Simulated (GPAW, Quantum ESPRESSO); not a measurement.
# The S K edge of Na₂S by two programs

Na₂S in the cubic space group Fm3̄m, with a = 6.547 Å. The S K edge was computed twice with PBE with a full core hole: with PAW and sums over empty bands in GPAW, and with a continued fraction in Quantum ESPRESSO's XSpectra. Each curve is scaled to a mean of 1 over the first 20 eV and counts energy from its own lowest empty level.

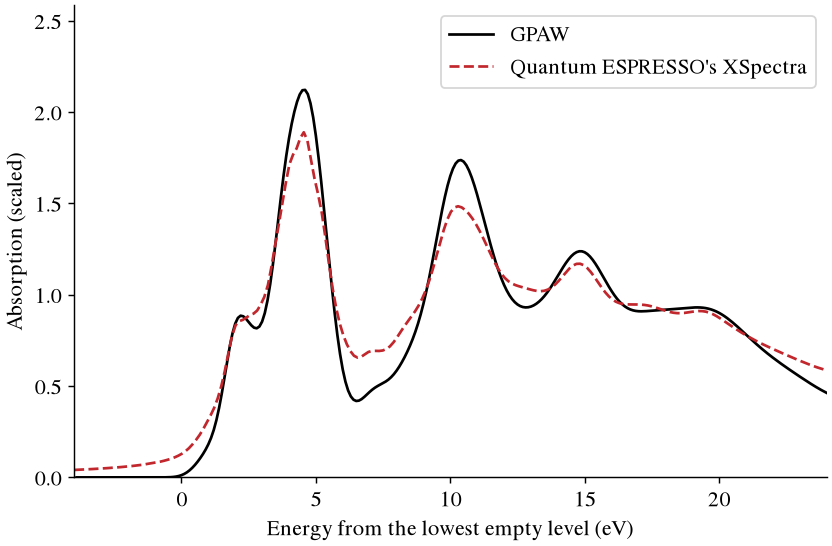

The main maxima stand at 4.6 eV, 10.4 eV and 14.8 eV in GPAW and at 4.5 eV, 10.3 eV and 14.8 eV in Quantum ESPRESSO's XSpectra. Over the window the curves differ by 6 % of the greatest height (root mean square). The broadenings aren't the same: a Gaussian of 0.9 eV full width that widens to 3.5 eV at 25 eV in GPAW, a Lorentzian of 0.4 eV half width that widens to 1.75 eV at 25 eV in Quantum ESPRESSO's XSpectra. The cell is small for a core hole: its images are 6.5 Å away. Part of the fall towards the end of the range may be lost weight, since the method's partial waves grow incomplete there.

Run times and hardware (PBE, Na2S), all on 4 MPI ranks of Arm Neoverse V2, shared host:

| program | run | atoms | k-mesh | cutoff | core hole | wall time |
| --- | --- | --- | --- | --- | --- | --- |
| Quantum ESPRESSO's pw.x | SCF | 3 | 7×7×7 | 62 Ry | – | 5.8 s |
| Quantum ESPRESSO's pw.x | SCF | 12 | 3×3×3 | 62 Ry | FCH | 14 s |
| Quantum ESPRESSO's xspectra.x | absorption spectrum | 12 | 4×4×4 | 62 Ry | FCH | 2.2 min |

Each time is that of one step. Some steps read the files of earlier runs, which need not all be listed here.

[This study's Quantum ESPRESSO runs used version 7.5.]
